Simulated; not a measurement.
# RbBr: from ε₂ to the dielectric constant ε∞

RbBr in the cubic space group Fm3̄m, a = 6.854 Å. The response was computed with PBEsol and spin–orbit coupling, from independent transitions between the bands, on a mesh of 8 × 8 × 8 k-points with the bands interpolated in between, with Gaussian lines of 0.17 eV full width.

By the Kramers–Kronig relation, ε₂ at all energies fixes ε₁ at zero, which with the ions held still is ε∞.

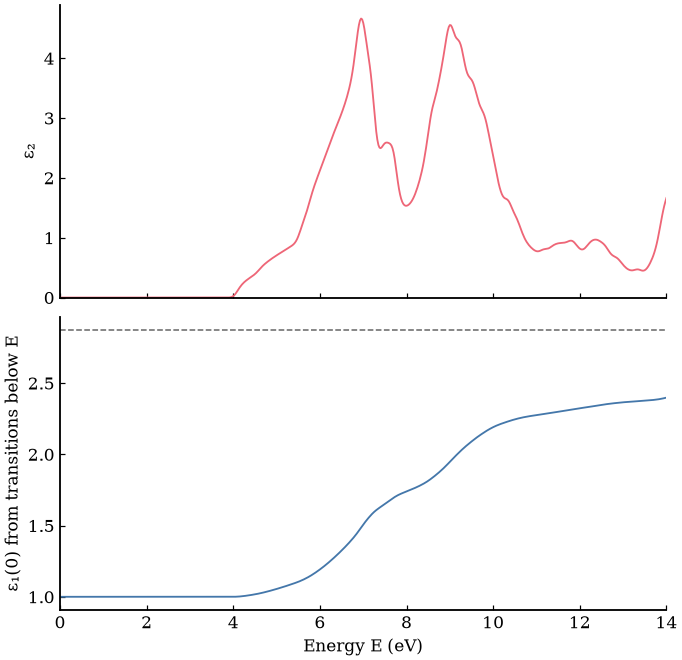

The lower curve adds up the transitions by ε₁(0) = 1 + (2/π) ∫ ε₂(E)/E dE, from zero to the energy on the axis. The dashed line marks where the run's own curve of ε₁ starts, 2.87. Half of what exceeds 1 is reached at 9.0 eV; transitions above 12 eV add 0.55. The integral ends at 2.40; the missing 0.47 belongs to transitions beyond the plot. Weighted with E instead of 1/E, the same integral counts electrons: up to 14 eV it comes to 5.7 electrons for each RbBr.

Without local fields ε∞ as a rule comes out larger than with them. No excitons are included, and in a crystal with so wide a gap they dominate the measured onset. Since PBEsol tends to underestimate gaps, a measured ε∞ is probably lower.

Cost of the run (SCF, optical response and bands, PBEsol, spin-orbit, RbBr, 2 atoms, k-mesh 6×6×6, cutoff 420 eV, dense mesh 8×8×8): 24 s of wall time on 4 threads of Intel Xeon Platinum 8488C (Sapphire Rapids), shared host.
